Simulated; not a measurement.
# BP (F-43m): V_B, q = +1, part 2 of 2

How does the lattice of BP (F-43m) respond to V_B at charge +1, and which states lie at the filling edge? The model is a cell of 54 host atoms with 1 B taken out.

Plane-wave PAW DFT, r2SCAN; relaxation and single points of a defect supercell at fixed charge in a uniform background.

So far: Starting point; Relaxation, r2SCAN.

### Step 3. Levels and charges at this geometry

Level of this step: plane-wave PAW DFT, r2SCAN; single point of a charged defect supercell on the structure relaxed with r2SCAN; PAW set soft_1.

This run also reports how far each state near the gap is spread.

File qp1.point/input.yaml:

```yaml
crystal:
  checkpoint: "../qp1.relax.run"
  host: checkpoint
total_charge: 1
basis:
  ecutwfc: 500
  xc_grid: 2
hamiltonian:
  xc: r2scan
  pseudopotentials: { kind: paw, paw: { folder: soft_1 } }
kpoints:
  mp_grid: { grid: [2, 2, 2], shift: [0.5, 0.5, 0.5] }
scf:
  occupations: { method: fixed }
  max_iter: 80
output:
  forces: true
  eigenvalues: true
  charged_corrections:
    epsilon: 9.31
    static_epsilon: 9.42
    defect_position: [0.666667, 0.333333, 0.666667]
  eigenstates: { localisation: true }
  populations: true
checkpoint:
  read: "../qp1.relax.run"
  write: "../qp1.point.run"
  compress: false
  write_wavefunctions: false
  write_every: 100000
```

On the command line:

```console
$ dft run input.yaml --threads 4 --pin off --max-ram 7536MiB --backend cpu --events-out ev --progress --plain --runs-dir out
```

Numbers of over 12 decimals in the logs are rounded to 6 here.

Output:

```text
[...]
crystal.checkpoint: the structure is that of <dir>, a `relax` run, at its step 7: its result, under r2scan at a charge of 1 e; 53 atoms read, 0 with a starting moment; crystal.structure_sha256 for this input is
[...]
Crystal: 53 atoms, lattice volume = 630.129 Å³
Basis set: ecut = 500 eV, 16049 PW (Γ), exchange–correlation on 144×144×144 points (8 copies of the dense FFT grid, shifted against one another)
Bands: 159, of which v1, the nominal top of the filled ones, is band 106 counted from 1 (105 counted from 0)
Symmetry: 1 space group operations
[...]
k-points: 4 of 8 (time reversal used)
[...]
SCF iter   1: F=—  HF=-24599.275432 eV  |F-HF|=—  |Δ(HF+E_count)|=         —  Δρ=1.94e-6  dr2=2.46e-8  dr2_τ=3.32e-10  ethr=3.68e-11  ⟨swp⟩=3.0  Hψ=1489  notcnv=0
[...]
SCF iter   2: F=-24599.275432 eV  HF=-24599.275432 eV  |F-HF|=1.11e-8  |Δ(HF+E_count)|=   1.52e-8  Δρ=1.29e-6  dr2=1.11e-8  dr2_τ=1.24e-10  ethr=1.16e-11  ⟨swp⟩=4.0  Hψ=1384  notcnv=0
SCF 1 converged in 2 iterations: F = -24599.275432 eV  dr2 = 1.11e-8
[...]
SCF converged after 2 iterations
Free energy (F): -24599.275432 eV
[...]
Internal energy: -24599.275432 eV  (E = F + TS)
E sigma→0 (E₀):  -24599.275432 eV
Fermi energy:    9.141849 eV
[...]
--- Forces (eV/Å), atoms counted from 1 ---
  atom   1  B      0.00229730     0.00250052     0.00196121
  atom   2  P      0.00027864     0.00149613    -0.00528583
  [... 6 atoms left out ...]
  atom   9  B      0.00060050     0.00149837    -0.00261536
  [... 12 atoms left out ...]
  atom  22  P      0.00460564     0.00800494     0.01435586
  [... 1 atom left out ...]
  atom  24  P     -0.01593938    -0.01010106     0.00250105
  atom  25  B      0.00216885    -0.00010253     0.00242646
  [... 2 atoms left out ...]
  atom  28  P      0.00416799     0.00223972    -0.00742699
  atom  29  B     -0.00209915    -0.00157786    -0.00026577
  [... 5 atoms left out ...]
  atom  35  B     -0.00286313     0.00473022     0.00226733
  [... 4 atoms left out ...]
  atom  40  P      0.00724464    -0.01381646     0.00131488
  [... 4 atoms left out ...]
  atom  45  B      0.00086161    -0.00022166    -0.00257546
  [... 4 atoms left out ...]
  atom  50  B     -0.00036472     0.00422833    -0.00024917
  [... 3 atoms left out ...]
  max |Σ_I F_I| component: 5.45e-3 eV/Å
--- Charged-cell corrections in eV (Makov–Payne, q = +1.000 e, ε = 9.310 of the electrons, 9.420 with the ions) ---
[...]
E_corr1          = +0.260537  (monopole, q²α_M/2εL)
  F Makov-Payne    = n/a  (the rows are of the electrons' constant alone; dft place-levels tells what screens the charge)
[...]
--- Band table (eV) ---
[...]
[... further k-points left out ...]
--- Löwdin populations: 53 sites ---
  site symbol       q [e]
     0      B      3.6259
     1      P      4.2662
  [... 6 atoms left out ...]
     8      B      3.6102
  [... 12 atoms left out ...]
    21      P      4.4385
  [... 1 atom left out ...]
    23      P      4.4592
    24      B      3.6105
  [... 2 atoms left out ...]
    27      P      4.4601
    28      B      3.6140
  [... 5 atoms left out ...]
    34      B      3.6099
  [... 4 atoms left out ...]
    39      P      4.4595
  [... 4 atoms left out ...]
    44      B      3.6136
  [... 4 atoms left out ...]
    49      B      3.6103
  [... 3 atoms left out ...]
  spilling = 0.008351 (of n_electrons = 212.000000)
```

The job ended after 24 s (4 threads of Arm Neoverse V1, shared host; peak memory 2.5 GiB).

States next to the filling edge at the first k-point, on the run's own zero (eigenstates.tsv). The participation number counts the atoms that a state is spread over, of 53; bands count from 0.

```
spin  band  energy (eV)  occupation  participation  largest share on  share
both   100        7.715        2.00           45.3               P42   0.04
both   101        7.715        2.00           45.3               P46   0.04
both   102        7.798        2.00           41.4               P47   0.04
both   103        8.449        2.00           41.0               P28   0.05
both   104        8.449        2.00           41.0               P40   0.04
both   105        9.142        2.00            6.9               P22   0.35
both   106        9.760        0.00           10.5               P24   0.22
both   107        9.761        0.00           10.5               P40   0.25
both   108       11.004        0.00           52.1               P18   0.02
both   109       11.005        0.00           52.0                P8   0.02
both   110       11.016        0.00           51.5               P18   0.03
```

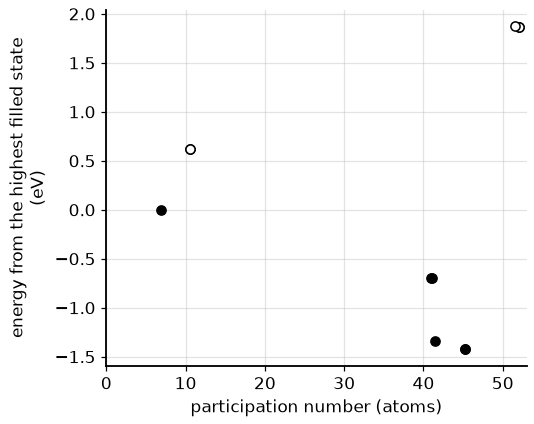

States next to the filling edge at the first k-point: energy against spread. Filled marks are occupied, open marks empty.

Under r2SCAN at the first k-point of a 2×2×2 shifted mesh, the highest filled state is spread over 7 of 53 atoms, and the lowest empty one, 0.62 eV above it, is spread over 11 of 53 atoms.

Löwdin populations of the atoms near the centre, and their excess over far atoms of the same element, which can also hold differences between inequivalent host sites (the log counts sites from 0):

```
atom  distance from the centre (Å)  electrons  excess
 P28                          2.03      4.460   0.188
 P40                          2.04      4.460   0.188
 P24                          2.04      4.459   0.187
 P22                          2.07      4.439   0.167
 B50                          3.19      3.610  -0.016
 B35                          3.19      3.610  -0.016
  B9                          3.19      3.610  -0.016
 B45                          3.19      3.614  -0.013
```

From the caveats of place-levels on the r2SCAN run of this state at a 2×2×2 shifted mesh, each cut to its opening words:

- charge +1: its alignment with the host at atomic sites is doubtful: the mean over the far sites moves by -0.1995 eV from their farther parts to their nearer, more than [...]

### Step 4. What came out

```yaml
charge: +1
total_moment: none, the run has no spin polarisation
energy_gained_in_the_first_finished_relaxation_of_this_state_as_set_up: 1.55 eV, from the randomly displaced start
largest_displacement_from_the_ideal_sites: 0.11 Å
atoms_nearest_to_the_centre: P 2.03, P 2.04, P 2.04, P 2.07, B 3.19, B 3.19, B 3.19, B 3.19, B 3.20, B 3.20, B 3.20, B 3.20, B 3.20, B 3.20 Å
correction_by_place_levels_image_charge_and_alignment_r2scan: -0.08 eV
highest_filled_state_at_the_first_k_point: spread over 7 of 53 atoms
lowest_empty_state_at_the_first_k_point: 0.62 eV above it, spread over 11 of 53 atoms
```

At charge +1 the cell relaxes by 1.55 eV from its start (a figure that depends in part on that start) in its first finished relaxation; after the last one (r2SCAN) atoms stand up to 0.11 Å from the ideal sites; at the first k-point the highest filled state is spread over 7 of 53 atoms and the lowest empty one lies 0.62 eV above it. place-levels (r2SCAN) holds charge +1 at 0 μB (lowest) and 2 μB (0.49 eV over the lowest), and puts (+1/0) at 0.25 eV above the valence top, with a gap of 1.41 eV. The energy fell by 1.551 eV from the randomly displaced start; against the sites as typed, P22 ends farthest off, by 0.11 Å, once the mean shift is taken out. Against a neutral run at the same places, place-levels reads the difference in charge as narrow (1.35 Å where it is widest against the cell, wide from 1.36 Å); the carrier so read can be that of either run. Limits: r2SCAN makes the gap too small and tends to spread out bound carriers.

[Logs are printed without paths, hosts, clocks, repeated set-up lines and the standing remarks that a program may print on its own settings, such as how far it seeks lower states.]

[Hosts, paths, dates, database ids (printed as entryN), source tags and the programs' standing remarks are cut or masked in the printed files.]

[A defect's name tells the site on which it was built; relaxed atoms can leave that site.]

[For some hosts the program warned that the k-mesh of the response run may be too coarse for force constants and the static dielectric constant; such warnings are not shown here.]
